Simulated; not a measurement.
# Charge states of Ba_Ge in Ge₃N₄

Ba on a Ge site (Ba_Ge) in Ge₃N₄ (P6₃/m), in a supercell of 56 atoms. The total energies were computed with PBEsol. Formation energies are given with chemical potentials of the pure elements. For Ge that is the Ge-rich limit. Other conditions shift all charge states alike, by an amount that depends on the compounds of Ba too. Each straight piece belongs to one charge state, whose charge is the slope; dots mark the transition levels.

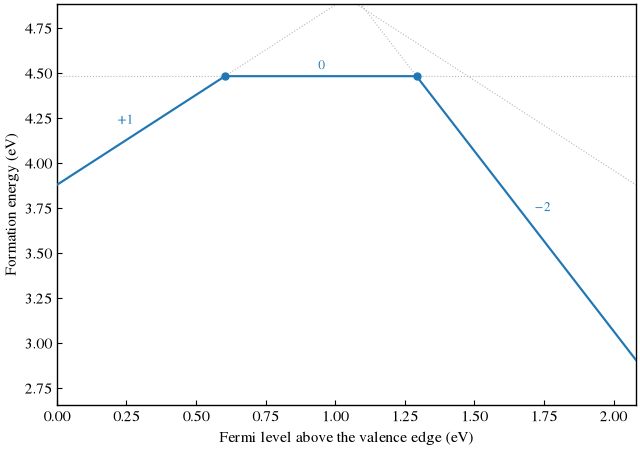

As the Fermi level rises through the gap, the lowest state goes +1 → 0 → −2. The transition levels are ε(+1/0) = 0.60 eV and ε(0/−2) = 1.29 eV above the valence edge. −1 is never the lowest state: the defect goes from 0 straight to −2, which is called negative-U behaviour.

```
charge state  formation energy at the valence edge (eV)  at the conduction edge (eV)
          +1                                       3.88                         5.96
           0                                       4.48                         4.48
          −1                                       5.96                         3.88
          −2                                       7.07                         2.91
```

Charge states from +1 to −2 were run. The corrections for finite cell size reach 0.24 eV. PBEsol gives a gap of 2.08 eV, probably less than the measured one, and it can misplace deep levels by several tenths of an eV. Ba is taken from the pure element. If one of its compounds is more stable under these conditions, the defect costs more, by the same amount in every charge state. The host's structure is taken as given; whether Ge₃N₄ has it at room conditions isn't tested.

Wall times in the study that this comes from, which may hold more runs than are used here, all on 4 threads of Arm Neoverse V1, shared host:

| run | level | formula | atoms | charge | k-mesh | cutoff | runs | wall time |
| --- | --- | --- | --- | --- | --- | --- | --- | --- |
| relaxation of atoms | PBEsol | BaGe23N32 | 56 | -2 | 1×1×1 | 420 eV | 1 | 3.7 min |
| relaxation of atoms | PBEsol, spin-polarised | BaGe23N32 | 56 | -1 | 1×1×1 | 420 eV | 1 | 7.7 min |
| relaxation of atoms | PBEsol | BaGe23N32 | 56 | 0 | 1×1×1 | 420 eV | 1 | 3.8 min |
| relaxation of atoms | PBEsol, spin-polarised | BaGe23N32 | 56 | 0 | 1×1×1 | 420 eV | 1 | 6.7 min |
| relaxation of atoms | PBEsol, spin-polarised | BaGe23N32 | 56 | +1 | 1×1×1 | 420 eV | 2 | 13 to 14 min each |
| relaxation of atoms | PBEsol | Ge3N4 | 28 | 0 | 1×1×2 | 420 eV | 1 | 9.9 s |
| SCF and bands | PBEsol | Ge3N4 | 14 | 0 | 4×4×9 | 420 eV | 2 | 82 to 83 s each |
| SCF, from a saved state | PBEsol | BaGe23N32 | 56 | -2 | 2×2×2 | 420 eV | 1 | 76 s |
| SCF, from a saved state | PBEsol | BaGe23N32 | 56 | 0 | 2×2×2 | 420 eV | 5 | 71 s to 1.8 min each |
| SCF and fields at the nuclei, from a saved state | PBEsol, spin-polarised | BaGe23N32 | 56 | -1 | 2×2×2 | 420 eV | 1 | 2.6 min |
| SCF and fields at the nuclei, from a saved state | PBEsol, spin-polarised | BaGe23N32 | 56 | 0 | 2×2×2 | 420 eV | 1 | 2.8 min |
| SCF and fields at the nuclei, from a saved state | PBEsol, spin-polarised | BaGe23N32 | 56 | +1 | 2×2×2 | 420 eV | 2 | 3.2 to 3.6 min each |
| SCF | PBEsol | Ge3N4 | 28 | 0 | 2×2×4 | 420 eV | 1 | 18 s |
| place-levels (post-processing) | PBEsol | BaGe23N32 | 56 | 0 | – | – | 1 | 0.66 s |

Each time is that of one step. Some steps read the files of earlier runs, which need not all be listed here.
